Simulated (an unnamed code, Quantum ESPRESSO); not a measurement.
# ZrO2 (P4_2/nmc): modes at Γ and the response to a field, part 3 of 4

Which modes does ZrO2 (P4_2/nmc) have at the zone centre?

Quantum ESPRESSO 7.5; DFT LDA, scalar-relativistic, plane waves, GBRV ultrasoft pseudopotentials.

So far. Step 5 (Zone-centre response): The acoustic modes at Γ come out as far as 9.2 cm⁻¹ from zero, where they should vanish, a small numerical error; the Born charges miss their sum rule by 0.014 e, which is good. Step 6 (Modes with the sum rule): The rule moves no optical mode by more than 0.1 cm⁻¹. The relaxed cell has a = 3.558, c = 5.112 Å (conventional setting).

## (7) Sum rules set otherwise: a sum rule for molecules or wires on a crystal

This rule also removes rotations, which suits wires and not a crystal; it is tried to see the harm.

dynmat.in reads:

```
 &input
    fildyn='g.dyn',
    asr='one-dim',
    fileig='dynmat.eig',
    lperm=.true.,
 /
```

Run with:

```console
> dynmat.x -in dynmat.in > dynmat.out
```

What it wrote:

```text
[banner, memory and clock lines left out]
Program DYNMAT v.7.5

     Reading Dynamical Matrix from file g.dyn
     ...Force constants read
     ...epsilon and Z* read
asr rotation axis in 1D system=    3
     Acoustic Sum Rule: || Z*(ASR) - Z*(orig)|| =    7.303436E-03
     Acoustic Sum Rule: ||dyn(ASR) - dyn(orig)||=    2.920496E-01
     A direction for q was not specified:TO-LO splitting will be absent

     Polarizability (A^3 units)
     multiply by 0.394857 for Clausius-Mossotti correction
        24.549077    0.000000    0.000000
         0.000000   24.549077    0.000000
         0.000000    0.000000   21.945837

     IR activities are in (D/A)^2/amu units

# mode   [cm-1]    [THz]      IR
    1     -0.00   -0.0000    0.0000
    2     -0.00   -0.0000    0.0000
    3      0.00    0.0000    0.0000
    4      0.00    0.0000    0.0000
    5    143.17    4.2922    0.0000
    6    146.00    4.3769   23.8739
    7    146.00    4.3769   23.8739
    8    266.18    7.9800    0.0000
    9    274.06    8.2162    0.0000
   10    322.77    9.6765    0.0000
   11    334.49   10.0278   50.5285
   12    441.65   13.2402   43.1048
   13    441.65   13.2402   43.1048
   14    463.00   13.8803    0.0000
   15    599.29   17.9664    0.0000
   16    603.10   18.0804    0.0000
   17    648.77   19.4496    0.0000
   18    661.97   19.8455    0.0000

Electronic dielectric permittivity tensor (relative, adimensional)
         5.766160    0.000000    0.000000
         0.000000    5.766160    0.000000
         0.000000    0.000000    5.260745

 ... with zone-center polar mode contributions
        49.954373   -0.000000   -0.000000
        -0.000000   49.954373    0.000000
        -0.000000    0.000000   20.142038

5.999292 [cm-1]
[end of the log left out, with the tail of the file of modes that dynmat.x writes under the same name]
```

The program raised no error, yet the settings are not those of a careful run.

The fault: a sum rule for molecules or wires on a crystal; 1 optical mode is projected out to zero frequency, as if it were a rotation.

For a crystal the rule has to be 'simple' or 'crystal'.

Zone-centre frequencies as printed; negative means imaginary. Modes:

```
mode  frequency (cm⁻¹)
   1                 0
   2                 0
   3                 0
   4                 0
   5             143.2
   6               146
   7               146
   8             266.2
   9             274.1
  10             322.8
  11             334.5
  12             441.6
  13             441.6
  14               463
  15             599.3
  16             603.1
  17             648.8
  18               662
```

## (8) Modes along a direction of q (1 0 0)

A longitudinal polar mode sets up a macroscopic field that stiffens it; the term hangs on the direction from which q goes to zero.

dynmat.in reads:

```
 &input
    fildyn='g.dyn',
    asr='crystal',
    fileig='dynmat.eig',
    q(1)=1.0,
    q(2)=0.0,
    q(3)=0.0,
 /
```

Run with:

```console
> dynmat.x -in dynmat.in > dynmat.out
```

What it wrote:

```text
[banner, memory and clock lines left out]
Program DYNMAT v.7.5

     Reading Dynamical Matrix from file g.dyn
     ...Force constants read
     ...epsilon and Z* read
     Acoustic Sum Rule: || Z*(ASR) - Z*(orig)|| =    7.303436E-03
     Acoustic Sum Rule: ||dyn(ASR) - dyn(orig)||=    4.293187E-04

     Polarizability (A^3 units)
     multiply by 0.394857 for Clausius-Mossotti correction
        24.549077    0.000000    0.000000
         0.000000   24.549077    0.000000
         0.000000    0.000000   21.945837

     IR activities are in (D/A)^2/amu units

# mode   [cm-1]    [THz]      IR
    1     -0.00   -0.0000    0.0000
    2     -0.00   -0.0000    0.0000
    3      0.00    0.0000    0.0000
    4    143.17    4.2922    0.0000
    5    143.17    4.2922    0.0000
    6    146.00    4.3769   23.8739
    7    260.37    7.8056    2.2327
    8    266.18    7.9800    0.0000
    9    322.77    9.6765    0.0000
   10    334.49   10.0278   50.5285
   11    441.65   13.2402   43.1048
   12    463.00   13.8803    0.0000
   13    463.00   13.8803    0.0000
   14    599.29   17.9664    0.0000
   15    648.77   19.4496    0.0000
   16    648.77   19.4496    0.0000
   17    661.97   19.8455    0.0000
   18    728.93   21.8527   64.7461

[end of the log left out, with the tail of the file of modes that dynmat.x writes under the same name]
```

Numbers from this step:

```yaml
highest_mode_moved_by_the_lo_to_term: 728.9 cm⁻¹
```

Zone-centre frequencies as printed; negative means imaginary. Modes:

```
mode  frequency (cm⁻¹)
   1                 0
   2                 0
   3                 0
   4             143.2
   5             143.2
   6               146
   7             260.4
   8             266.2
   9             322.8
  10             334.5
  11             441.6
  12               463
  13               463
  14             599.3
  15             648.8
  16             648.8
  17               662
  18             728.9
```

The field moves 2 modes; the highest of them now lies at 729 cm⁻¹, where the highest that moved away lay at 442.

## (9) The LO-TO splitting (0 0 1)

dynmat.in reads:

```
 &input
    fildyn='g.dyn',
    asr='crystal',
    fileig='dynmat.eig',
    q(1)=0.0,
    q(2)=0.0,
    q(3)=1.0,
 /
```

Run with:

```console
> dynmat.x -in dynmat.in > dynmat.out
```

What it wrote:

```text
[banner, memory and clock lines left out]
Program DYNMAT v.7.5

     Reading Dynamical Matrix from file g.dyn
     ...Force constants read
     ...epsilon and Z* read
     Acoustic Sum Rule: || Z*(ASR) - Z*(orig)|| =    7.303436E-03
     Acoustic Sum Rule: ||dyn(ASR) - dyn(orig)||=    4.293187E-04

     Polarizability (A^3 units)
     multiply by 0.394857 for Clausius-Mossotti correction
        24.549077    0.000000    0.000000
         0.000000   24.549077    0.000000
         0.000000    0.000000   21.945837

     IR activities are in (D/A)^2/amu units

# mode   [cm-1]    [THz]      IR
    1     -0.00   -0.0000    0.0000
    2      0.00    0.0000    0.0000
    3      0.00    0.0000    0.0000
    4    143.17    4.2922    0.0000
    5    143.17    4.2922    0.0000
    6    146.00    4.3769   23.8739
    7    146.00    4.3769   23.8739
    8    266.18    7.9800    0.0000
    9    322.77    9.6765    0.0000
   10    441.65   13.2402   43.1048
   11    441.65   13.2402   43.1048
   12    463.00   13.8803    0.0000
   13    463.00   13.8803    0.0000
   14    599.29   17.9664    0.0000
   15    648.77   19.4496    0.0000
   16    648.77   19.4496    0.0000
   17    654.51   19.6216   50.5285
   18    661.97   19.8455    0.0000

[end of the log left out, with the tail of the file of modes that dynmat.x writes under the same name]
```

Read from the output:

| Quantity | Value |
| --- | --- |
| highest mode moved by the LO-TO term | 654.5 cm⁻¹ |

Zone-centre frequencies as printed; negative means imaginary. Modes:

```
mode  frequency (cm⁻¹)
   1                 0
   2                 0
   3                 0
   4             143.2
   5             143.2
   6               146
   7               146
   8             266.2
   9             322.8
  10             441.6
  11             441.6
  12               463
  13               463
  14             599.3
  15             648.8
  16             648.8
  17             654.5
  18               662
```

The field moves one mode, from 334 to 654 cm⁻¹; the others stay.

## (10) The LO-TO splitting (1 1 1)

dynmat.in reads:

```
 &input
    fildyn='g.dyn',
    asr='crystal',
    fileig='dynmat.eig',
    q(1)=1.0,
    q(2)=1.0,
    q(3)=1.0,
 /
```

Run with:

```console
> dynmat.x -in dynmat.in > dynmat.out
```

What it wrote:

```text
[banners, grids, parts of the stress and lines that vanish by symmetry left out]
[banner, memory and clock lines left out]
Program DYNMAT v.7.5

     Reading Dynamical Matrix from file g.dyn
     ...Force constants read
     ...epsilon and Z* read
     Acoustic Sum Rule: || Z*(ASR) - Z*(orig)|| =    7.303436E-03
     Acoustic Sum Rule: ||dyn(ASR) - dyn(orig)||=    4.293187E-04

     Polarizability (A^3 units)
     multiply by 0.394857 for Clausius-Mossotti correction
        24.549077    0.000000    0.000000
         0.000000   24.549077    0.000000
         0.000000    0.000000   21.945837

     IR activities are in (D/A)^2/amu units

# mode   [cm-1]    [THz]      IR
    1     -0.00   -0.0000    0.0000
    2      0.00    0.0000    0.0000
[...]
17    661.97   19.8455    0.0000
   18    708.56   21.2422   61.2589

[end of the log left out, with the tail of the file of modes that dynmat.x writes under the same name]
```

This step gave:

| Property | Result |
| --- | --- |
| highest mode moved by the LO-TO term | 708.6 cm⁻¹ |

Zone-centre frequencies as printed; negative means imaginary. Modes:

```
mode  frequency (cm⁻¹)
   1                 0
   2                 0
   3                 0
   4             143.2
   5             143.2
   6               146
   7             216.5
   8             266.2
   9             322.8
  10             375.9
  11             441.6
  12               463
  13               463
  14             599.3
  15             648.8
  16             648.8
  17               662
  18             708.6
```

The field moves 3 modes; the highest of them now lies at 709 cm⁻¹, where the highest that moved away lay at 442.

## (11) Cross-check with the unnamed code

The same cell goes through another code, with its own cutoff. The potentials differ. Its k mesh is centred on Γ.

This step: DFT LDA, scalar-relativistic, plane waves, PseudoDojo norm-conserving pseudopotentials (unnamed code).

input.yaml reads:

```yaml
crystal:
  lattice:
    - [3.558420127, 0.0, 0.0]
    - [0.0, 3.558420127, 0.0]
    - [0.0, 0.0, 5.1116601398]
  atoms:
    - { symbol: Zr, position: [0.0, 0.0, 0.0] }
    - { symbol: Zr, position: [0.5, 0.5, 0.5] }
    - { symbol: O, position: [0.0, 0.5, 0.2072651855] }
    - { symbol: O, position: [0.0, 0.5, 0.7072651855] }
    - { symbol: O, position: [0.5, 0.0, 0.2927348145] }
    - { symbol: O, position: [0.5, 0.0, 0.7927348145] }
kpoints:
  mp_grid: { grid: [8, 8, 4] }
hamiltonian:
  xc: lda
  pseudopotentials: { kind: nc, accuracy: standard }
scf:
  occupations: { method: fixed }
output:
  eigenvalues: true
phonons:
  method: dfpt
  dielectric: true
  rigid_motions: translations
```

Run with:

```console
> dft run input.yaml --threads 4 --pin off --max-ram 16384MiB --backend cpu --events-out ev --progress --plain --runs-dir out
```

What it wrote:

```text
Engine: dft, aarch64-unknown-linux-gnu
Pseudopotentials: kind: nc
Pseudopotential: Zr, nc, valence charge 12, recommended cutoff 952.398519 eV (normal), Zr.nc.paw (PseudoDojo's, or run here from an input of PseudoDojo's; its table is named by hamiltonian.pseudopotentials.accuracy)
Pseudopotential: O, nc, valence charge 6, recommended cutoff 1142.878222 eV (normal), O.nc.paw (PseudoDojo's, or run here from an input of PseudoDojo's; its table is named by hamiltonian.pseudopotentials.accuracy)
Functional definition: SPW92
  exchange = slater_x
  correlation = pw_c
Crystal: 6 atoms, lattice volume = 64.726 Å³
Basis set: ecut = 1142.878222 eV, 5649 PW (Γ), exchange–correlation on 80×80×120 points (8 copies of the dense FFT grid, shifted against one another)
Bands: 30, of which v1, the nominal top of the filled ones, is band 24 counted from 1 (23 counted from 0)
Symmetry: 16 space group operations
k-points: 132 of 256 (irreducible under 1 space group operation, time reversal used)
Non-local potential: Zr, projectors of the file, l = 0: 2, l = 1: 2, l = 2: 2
Non-local potential: O, projectors of the file, l = 0: 2, l = 1: 2, l = 2: 1
Initial density: superposition of atomic densities (chi_scale 0.1, normalization cell, long waves kept (reshape's long-wave potential 0.00 eV rms))
Initial wavefunctions: pseudopotential atomic-orbital guess
Functional: x = slater, c = lda
SCF iter   1: F=—  HF=-4568.552961 eV  |F-HF|=—  |Δ(HF+E_count)|=         —  Δρ=6.15e-2  dr2=2.20e0  ethr=3.10e-3  ⟨swp⟩=5.6  Hψ=15395  notcnv=0  defer=425
preconditioner: auto → Resta (q_TF=auto, 2.596 Å⁻¹)  ε∞=4.2  [insulator: Δε(μ)=4.332 eV  Ē_g=17.054 eV  n_scr=20 (ndim 8)  ℏωp=30.6 eV  f_vac=0.000  ε∞_Penn≈4.2]
SCF iter   2: F=—  HF=-4567.990591 eV  |F-HF|=—  |Δ(HF+E_count)|=   5.62e-1  Δρ=3.46e-2  dr2=5.27e-1  ethr=3.10e-3  ⟨swp⟩=2.2  Hψ=6732  notcnv=0  defer=500
SCF iter   3: F=—  HF=-4567.844413 eV  |F-HF|=—  |Δ(HF+E_count)|=   1.46e-1  Δρ=1.40e-2  dr2=1.52e-1  ethr=1.10e-3  ⟨swp⟩=2.1  Hψ=6179  notcnv=0  defer=497
SCF iter   4: F=—  HF=-4567.805327 eV  |F-HF|=—  |Δ(HF+E_count)|=   3.91e-2  Δρ=2.91e-3  dr2=4.34e-3  ethr=3.16e-4  ⟨swp⟩=2.0  Hψ=5924  notcnv=0  defer=528
SCF iter   5: F=—  HF=-4567.805806 eV  |F-HF|=—  |Δ(HF+E_count)|=   4.79e-4  Δρ=5.45e-4  dr2=2.02e-4  ethr=9.04e-6  ⟨swp⟩=2.7  Hψ=6697  notcnv=0  defer=528
SCF iter   6: F=—  HF=-4567.805818 eV  |F-HF|=—  |Δ(HF+E_count)|=   1.19e-5  Δρ=9.02e-5  dr2=3.51e-6  ethr=4.21e-7  ⟨swp⟩=2.1  Hψ=5778  notcnv=0  defer=356
SCF iter   7: F=—  HF=-4567.805703 eV  |F-HF|=—  |Δ(HF+E_count)|=   1.15e-4  Δρ=1.53e-5  dr2=7.06e-8  ethr=7.31e-9  ⟨swp⟩=2.1  Hψ=6648  notcnv=0  defer=264
SCF iter   8: F=—  HF=-4567.805703 eV  |F-HF|=—  |Δ(HF+E_count)|=   5.77e-8  Δρ=2.02e-6  dr2=1.46e-9  ethr=1.47e-10  ⟨swp⟩=2.6  Hψ=7076  notcnv=0  defer=264
SCF iter   9: F=-4567.805703 eV  HF=-4567.805703 eV  |F-HF|=1.82e-12  |Δ(HF+E_count)|=  3.11e-10  Δρ=2.62e-7  dr2=2.12e-11  ethr=1.00e-12  ⟨swp⟩=15.7  Hψ=30195  notcnv=0
SCF 1 converged in 9 iterations: F = -4567.805703 eV  dr2 = 2.12e-11
DFPT response loops at Γ: preconditioner auto → none (the input reference at scf.mixing.eps_inf says where Resta's filter doesn't serve); β = 0.50; Broyden in place of MSR1
── the response to a field inside a basis, on 8×8×4 k-points: an SCF that follows is theirs, and a resumed run solves both again ──
Bands: 25, of which v1, the nominal top of the filled ones, is band 24 counted from 1 (23 counted from 0)
k-points: 20 of 256
Initial density: handed on by an earlier stage of this run
Initial wavefunctions: pseudopotential atomic-orbital guess (no wavefunctions were taken with the density)
Eigensolver: Dense (20 Hₖ)
SCF iter   1: F=—  HF=-4567.785456 eV  |F-HF|=—  |Δ(HF+E_count)|=         —  Δρ=2.28e-4  dr2=2.67e-6  ethr=1.00e-1
preconditioner: auto → Resta (q_TF=auto, 2.596 Å⁻¹)  ε∞=4.8  [insulator: Δε(μ)=4.249 eV  Ē_g=15.790 eV  n_scr=20 (ndim 8)  ℏωp=30.6 eV  f_vac=0.015  ε∞_Penn≈4.8]
SCF iter   2: F=—  HF=-4567.785459 eV  |F-HF|=—  |Δ(HF+E_count)|=   2.83e-6  Δρ=1.19e-4  dr2=7.72e-7  ethr=5.56e-9
SCF iter   3: F=-4567.785460 eV  HF=-4567.785460 eV  |F-HF|=5.91e-11  |Δ(HF+E_count)|=   1.10e-6  Δρ=3.47e-6  dr2=3.25e-9  ethr=1.61e-9
SCF 1 converged in 3 iterations: F = -4567.785460 eV  dr2 = 3.25e-9
DFPT response loops at Γ: mixed as the last ones told, above
SCF converged after 9 iterations
Free energy (F): -4567.805703 eV
Harris-Foulkes:  -4567.805703 eV  (|F-HF|=1.82e-12)
Internal energy: -4567.805703 eV  (E = F + TS)
E sigma→0 (E₀):  -4567.805703 eV
Fermi energy:    11.589946 eV
--- Per-component energies (eV) ---
  E_band       = -119.216159
  E_kinetic    = 1995.203246
  E_local      = -2594.481692  (includes V_loc(G=0)·N_el)
  E_nonlocal   = -6.615086
  E_hartree    = 726.483408
  E_xc         = -998.152238
  E_vxc        = -966.289375  (∫ρ·V_xc dr)
  E_ewald      = -3690.243341
  E_smearing   = -0.000000  (= −TS)
  E_closure    = -0.000000  (closes the sum)
  Σ components = -4567.805703   (vs F -4567.805703, Δ=0.00e0)
--- Band table (eV; the first three rows and the last of 132) ---
  k-point 0: bands = [... 20 lower, 11.1201, 11.4511, 11.4511, 11.4679, 15.5692, 16.0622, 16.5876, 16.9564, ... 2 higher]
  k-point 1: bands = [... 20 lower, 10.8081, 10.8081, 11.4994, 11.4994, 15.7410, 16.3131, 16.7138, 16.7256, ... 2 higher]
  k-point 2: bands = [... 20 lower, 11.1515, 11.1515, 11.5449, 11.5449, 16.1931, 16.1931, 16.7326, 16.7326, ... 2 higher]
  k-point 131: bands = [... 20 lower, 10.2288, 10.2288, 11.5899, 11.5899, 16.8416, 16.8416, 17.1272, 17.1272, ... 2 higher]
--- Phonons (Γ-DFPT): 5 representative perturbations + reference, on 132 of 256 k-points (Σ response iterations 15) ---
  k mesh reduced under 1 symmetry operation, with k and −k counted as one. Each operation leaves every solved perturbation unchanged. A smaller set is not considered because the run solves the response to a homogeneous field
  ASR residual: 1.426e-4 → 0.000e0 eV/Å²; symmetrization residual: 2.702e-6 eV/Å²
  ASR residual per site (eV/Å²): 6.09e-5 6.09e-5 1.43e-4 1.43e-4 1.43e-4 1.43e-4
  Γ frequencies (cm⁻¹): 0.00 0.00 0.00 142.73 142.73 144.85 144.85 264.73 322.23 332.85 439.49 439.49 462.42 462.42 598.39 647.12 647.12 661.64
  ε∞ (high-frequency dielectric tensor):
        5.737254     0.000000     0.000000
        0.000000     5.737254     0.000000
        0.000000     0.000000     5.225079
  ε⁰ (static dielectric tensor: ions relaxed, cell fixed):
       50.813549    -0.000000    -0.000000
       -0.000000    50.813549     0.000000
       -0.000000     0.000000    20.195108
  ε⁰ − ε∞ (ionic part):
       45.076295    -0.000000    -0.000000
       -0.000000    45.076295     0.000000
       -0.000000     0.000000    14.970028
  softest optical mode at Γ: 142.73 cm⁻¹; the repairs (sum rule, projections) moved no ω² at Γ by more than (1.80 cm⁻¹)²
  Born effective charges Z* (e; rows j = field, columns β = displacement):
    site 0:
         5.74313   -0.00000    0.00000
         0.00000    5.74313    0.00000
        -0.00000   -0.00000    5.08326
    site 1:
         5.74313   -0.00000   -0.00000
         0.00000    5.74313    0.00000
        -0.00000    0.00000    5.08326
    site 2:
        -2.19453    0.00000    0.00000
        -0.00000   -3.54860    0.00000
        -0.00000    0.00000   -2.54163
    site 3:
        -3.54860   -0.00000    0.00000
        -0.00000   -2.19453    0.00000
         0.00000    0.00000   -2.54163
    site 4:
        -2.19453    0.00000   -0.00000
        -0.00000   -3.54860    0.00000
        -0.00000    0.00000   -2.54163
    site 5:
        -3.54860   -0.00000   -0.00000
        -0.00000   -2.19453    0.00000
         0.00000    0.00000   -2.54163
  Z* charge neutrality: 7.493e-3 e pre-enforcement
  solved inside a basis spanned on kpoints, on 8×8×4 k-points, its susceptibility summed on 10×10×8: ε∞ is read to err by 1.6e-2, Z* by 2.8e-2 e (field_mesh: kpoints solves on kpoints); Z* is corrected for what the basis lacks
  optical modes at Γ without the LO–TO term, one row a degenerate level:
      ω (cm⁻¹)  modes    IR ((D/Å)²/amu)
        142.73      2             0.0000
        144.85      2            48.0923
        264.73      1             0.0000
        322.23      1             0.0000
        332.85      1            50.3311
        439.49      2            85.6882
        462.42      2             0.0000
        598.39      1             0.0000
        647.12      2             0.0000
        661.64      1             0.0000
  optical modes at Γ + LO–TO along q̂ = [1.0000, 0.0000, 0.0000]:
      ω (cm⁻¹)  modes    IR ((D/Å)²/amu)
        142.73      2             0.0000
        144.85      1            24.0462
        260.06      1             2.2018
[...]
optical modes at Γ + LO–TO along q̂ = [0.0000, 1.0000, 0.0000]:
      ω (cm⁻¹)  modes    IR ((D/Å)²/amu)
[...]
661.64      1             0.0000
        728.48      1            64.6885
  optical modes at Γ + LO–TO along q̂ = [0.0000, 0.0000, 1.0000]:
      ω (cm⁻¹)  modes    IR ((D/Å)²/amu)
        142.73      2             0.0000
        144.85      2            48.0923
        264.73      1             0.0000
        322.23      1             0.0000
        439.49      2            85.6882
        462.42      2             0.0000
        598.39      1             0.0000
        647.12      2             0.0000
        654.37      1            50.3311
        661.64      1             0.0000
```

The job ended after 3.4 min (4 threads; peak memory 3.9 GiB).

This step gave:

| Property | Result |
| --- | --- |
| gap on the k-mesh | 3.979 eV |
| sum-rule residual before enforcement | 1.43e-4 eV/Å² |
| miss of the charge sum rule | 0.007493 e |
| estimated error of the dielectric tensor | 0.01639 |
| estimated error of the Born charges | 0.02820 e |
| highest optical zone-centre mode (no LO-TO term) | 661.6 cm⁻¹ |
| lowest optical zone-centre mode | 142.7 cm⁻¹ |
| mean high-frequency dielectric constant | 5.567 |
| largest Born charge in size (third of the trace) | 5.523 e |
| mean static dielectric constant | 40.61 |
| highest mode moved by the LO-TO term | 728.5 cm⁻¹ |

Transverse modes. Infrared lines, with heights relative to the strongest:

```
position (cm⁻¹)  label  IR intensity ((D/Å)²/amu), degenerate modes summed, relative
            143     Eg                                                           0.0
            145     Eu                                                            56
            265    A1g                                                           0.0
            322    B1g                                                           0.0
            333    A2u                                                            59
            440     Eu                                                           100
            462     Eg                                                           0.0
            598    B1g                                                           0.0
            647     Eg                                                           0.0
            662    B2u                                                           0.0
```

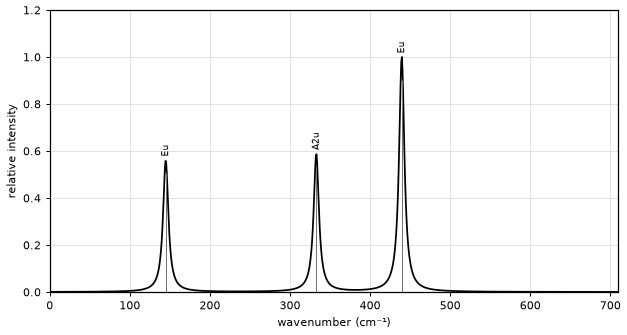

The infrared spectrum, broadened with Lorentzians of width 8 cm⁻¹; bars mark the lines.

(Part 3 of 4 ends here.)

[Host names and launcher messages were left out of these logs when they were recorded.]

[Logs are printed without paths, hosts, clocks, repeated set-up lines and the standing remarks that a program may print on its own settings, such as how far it seeks lower states.]

[Hosts, paths, dates, database ids (printed as entryN), source tags and the programs' standing remarks are cut or masked in the printed files.]
